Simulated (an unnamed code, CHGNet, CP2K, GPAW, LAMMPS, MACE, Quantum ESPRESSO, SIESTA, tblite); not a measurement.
# Forces in glassy 62SiO2-21K2O-18CaO (mol %) (110 atoms), program by program

Aim: forces, pressure and gap of glassy 62SiO2-21K2O-18CaO (mol %) (110 atoms) at one geometry, from other programs and methods, against plane-wave PBE.

Results are calculated, not measured.

**1. The structure**

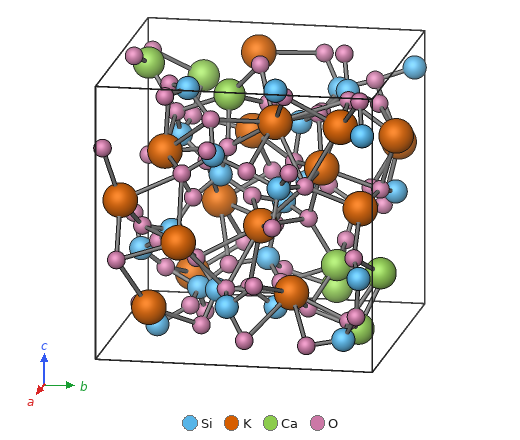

The cell (silicon blue, potassium orange, calcium green, oxygen pink). Some periodic images of atoms are drawn too.

The cell holds 110 atoms (24 Si, 16 K, 7 Ca and 63 O), with edges of 11.83, 11.83 and 11.83 Å. Recipe: 110 atoms (24 Si, 16 K, 7 Ca, 63 O) placed at random at 2.52 g/cm³, melted at 4000 K for 10 ps at fixed volume with the Morse and Coulomb pair potential with partial charges (Pedone, Malavasi, Menziani, Cormack and Segre, J. Phys. Chem. B 110, 11780 (2006)). Quenched from 4000 K to 300 K at 10 K/ps and fixed volume, held 10 ps at zero pressure. The density is 2.59 g/cm³.

**2. The reference input**

Quantum ESPRESSO 7.5: Kohn-Sham DFT, PBE, SSSP efficiency 1.3.0 pseudopotentials, plane waves. Its input, pw.in:

```
&control
  calculation = 'scf'
  pseudo_dir = './pseudo'
  outdir = './tmp'
  disk_io = 'none'
  tprnfor = .true.
  tstress = .true.
/
&system
  ibrav = 0
  nat = 110
  ntyp = 4
  ecutwfc = 60
  ecutrho = 480
  nosym = .true.
  occupations = 'smearing'
  smearing = 'fd'
  degauss = 0.003675
/
&electrons
  conv_thr = 5.5e-07
  electron_maxstep = 100
  mixing_beta = 0.4
  mixing_mode = 'plain'
  diagonalization = 'david'
/
ATOMIC_SPECIES
Si 28.085 Si.upf
K 39.098 K.upf
Ca 40.078 Ca.upf
O 15.999 O.upf
CELL_PARAMETERS angstrom
11.83285 0.00000 0.00000
0.00000 11.83285 0.00000
0.00000 0.00000 11.83285
ATOMIC_POSITIONS crystal
Si 0.94377 0.46350 0.20048
Si 0.16916 0.78455 0.39691
Si 0.96069 0.94286 0.32980
Si 0.27915 0.60281 0.71624
[... 104 atom lines left out ...]
O 0.93679 0.52537 0.07740
O 0.75699 0.86763 0.12058
K_POINTS gamma
```

```console
$ OMP_NUM_THREADS=1 mpirun -np 2 pw.x -in pw.in > output.txt
```

The job ended after 13 min (2 MPI ranks of Arm Neoverse V2, shared host; peak memory 5.4 GiB).

It converged with an r.m.s. force component of 1.5 eV/Å and a pressure of 6.5 GPa.

Its highest filled and lowest empty levels lie 2.23 eV apart on its k-points.

**3. What was run beside it**

- CHGNet: machine-learned potential, published weights.
- CP2K 2026.2: Gaussian basis with GTH pseudopotentials and a plane-wave density; labels give functional, basis (MOLOPT sets; SR short-range, UZH the newer set with its own potentials), grid cutoff/relative cutoff and solver (OT: orbital transformation; TRS4, TC2, SIGN: linear-scaling purification with its sparsity filter), or its built-in tight binding.
- GPAW 26.7.0: PAW with atomic orbitals (LCAO), plane waves or a real-space grid of spacing h.
- MACE: machine-learned potential, published weights.
- SIESTA 5.4.2: numerical atomic orbitals, whose automatically made sets are far from complete, with PseudoDojo norm-conserving potentials that we converted to its format (checked against plane waves on the same files for H, C, O, Si, Ge and Ca alone); labels give functional, basis size, energy shift and mesh cutoff.
- tblite 0.8.0: extended tight binding, driven from Python.

All use the same cell and atoms, and the electronic-structure runs the same k-mesh.

**4. Side by side**

Differences are against the reference: forces as r.m.s. over components, share as that over the reference's r.m.s. force, slope as the fitted ratio of a run's forces to the reference's.

| run | Δ force, r.m.s. (meV/Å) | share (%) | slope | Δ pressure (GPa) | Δ gap (eV) | cores | CPU time | memory (GiB) |
| --- | --- | --- | --- | --- | --- | --- | --- | --- |
| reference | - | - | - | - | - | 2 | 25 min | 5.4 |
| CHGNet 0.3.0 potential | 136 | 9.35 | 0.967 | 0.175 | - | 1 | - | - |
| CHGNet r2SCAN potential | 332 | 22.9 | 0.805 | -3.50 | - | 1 | - | - |
| CP2K PBE, DZVP-MOLOPT-SR, 210/50 Ry, OT DIIS (coarse) | 187 | 12.8 | 0.960 | 0.290 | -0.121 | 2 | - | - |
| CP2K PBE, DZVP-MOLOPT-SR, 600/50 Ry, OT DIIS | 131 | 9.00 | 0.965 | -0.0219 | -0.106 | 4 | - | - |
| CP2K PBE, DZVP-MOLOPT-SR, 600/50 Ry, TRS4 filter 1e-07, SCF 1e-07 | 136 | 9.32 | 0.965 | -0.0073 | - | 4 | - | - |
| GPAW PBE, LCAO dzp, h 0.18 Å | 341 | 23.5 | 1.178 | - | -0.384 | 2 | - | - |
| GPAW PBE, LCAO sz(dzp), h 0.18 Å (coarse) | 1381 | 94.9 | 1.607 | - | -0.467 | 1 | - | - |
| GPAW PBE, LCAO szp(dzp), h 0.18 Å (coarse) | 372 | 25.6 | 1.172 | - | -0.670 | 1 | - | - |
| MACE MPA-0 medium potential | 74.7 | 5.13 | 0.984 | 0.150 | - | 1 | - | - |
| SIESTA PBE, DZ, shift 0.01 Ry, mesh 500 Ry (coarse) | 1038 | 71.4 | 1.499 | 10.0 | -0.602 | 2 | - | - |
| SIESTA PBE, DZP, shift 0.01 Ry, mesh 500 Ry | 248 | 17.0 | 1.090 | 2.59 | -0.842 | 4 | - | - |
| SIESTA PBE, SZP, shift 0.01 Ry, mesh 500 Ry (coarse) | 452 | 31.1 | 1.206 | 6.25 | -1.05 | 2 | - | - |
| tblite GFN1-xTB | 1048 | 72.0 | 0.999 | 0.347 | - | 1 | - | - |

Rows marked coarse were listed beforehand as settings not expected to be converged; some can still land near the reference.

CPU time is summed over cores on shared hosts, so it is rough.

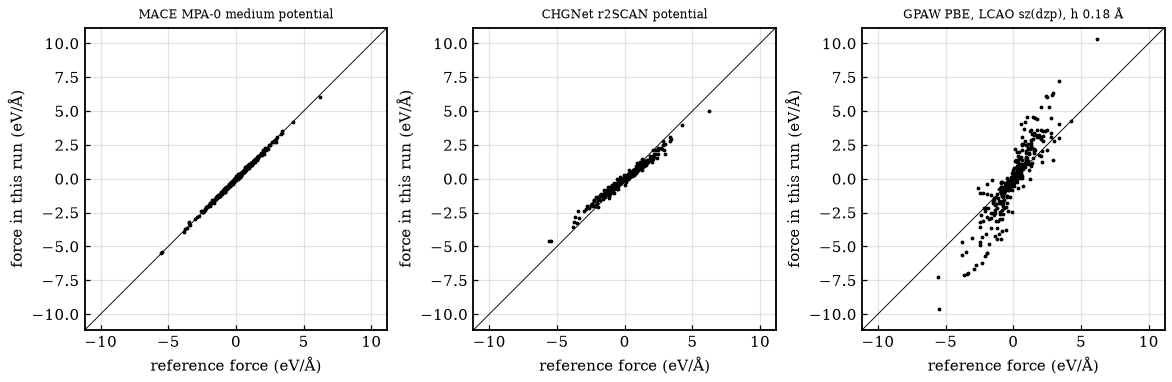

Force components against those of the reference; the line marks equality.

**5. Findings**

Forces lie from 5.1 % (MACE MPA-0 medium potential) to 95 % (GPAW PBE, LCAO sz(dzp), h 0.18 Å, coarse) of the reference's r.m.s. force of 1.5 eV/Å away from it. The PBE runs in local orbitals, coarse settings apart, differ by 9.0 % (CP2K PBE, DZVP-MOLOPT-SR, 600/50 Ry, OT DIIS) to 23 % (GPAW PBE, LCAO dzp, h 0.18 Å); basis, grid and potentials can all enter. Tight binding differs by 72 % (tblite GFN1-xTB); it is another model, with fitted parameters of its own, and the xTB methods hold dispersion. Machine-learned potentials differ by 5.1 % (MACE MPA-0 medium potential) to 23 % (CHGNet r2SCAN potential); they were trained on other programs' data, some at another functional.

Runs with settings chosen to be coarse differ by 13 % (CP2K PBE, DZVP-MOLOPT-SR, 210/50 Ry, OT DIIS) to 95 % (GPAW PBE, LCAO sz(dzp), h 0.18 Å), their programs' other errors included. SIESTA PBE, SZP, shift 0.01 Ry, mesh 500 Ry stiffens the forces by a factor of 1.21 while following their directions (correlation 0.982); the slopes of the 3 SIESTA runs lie between 1.09 and 1.50. From CP2K PBE, DZVP-MOLOPT-SR, 210/50 Ry, OT DIIS to the finer CP2K PBE, DZVP-MOLOPT-SR, 600/50 Ry, TRS4 filter 1e-07, SCF 1e-07 the share falls from 13 to 9.3 %. Pressures at PBE, coarse settings apart, lie -0.02 to +2.59 GPa from the reference's. Gaps at PBE, coarse settings apart, lie -0.84 to -0.11 eV from the reference's.

**Limits.** Periodic xTB results under one method name differ between programs and library versions. The reference's pressure holds the uncorrected Pulay stress of its 60 Ry basis, so small pressure differences may be the reference's own error. Machine-learned potentials mimic data converged in k, so the reference's own k-point error enters their differences. The quench rate of 10 K/ps is many orders above laboratory rates, so the cell is likely richer in defects and strain than a real sample. The network of bonds at the start is that of the classical potential that made the cell, and needn't be the one that DFT or experiment would give. The reference's stress is far from hydrostatic: its diagonal is 8.6, 6.5, 4.5 GPa, compression counted positive. The electronic-structure runs sample only Γ, in a cell whose shortest periodic width is 12 Å. Where levels are smeared, the DFT runs use Fermi–Dirac occupations at 580 K (0.05 eV), and energies are free energies. The reference's cutoffs and mesh weren't converged further here.

[Logs are printed without paths, hosts, clocks, repeated set-up lines and the standing remarks that a program may print on its own settings, such as how far it seeks lower states.]

[Hosts, paths, dates, database ids (printed as entryN), source tags and the programs' standing remarks are cut or masked in the printed files.]

[Cells were taken only where this reference lay near another plane-wave run.]
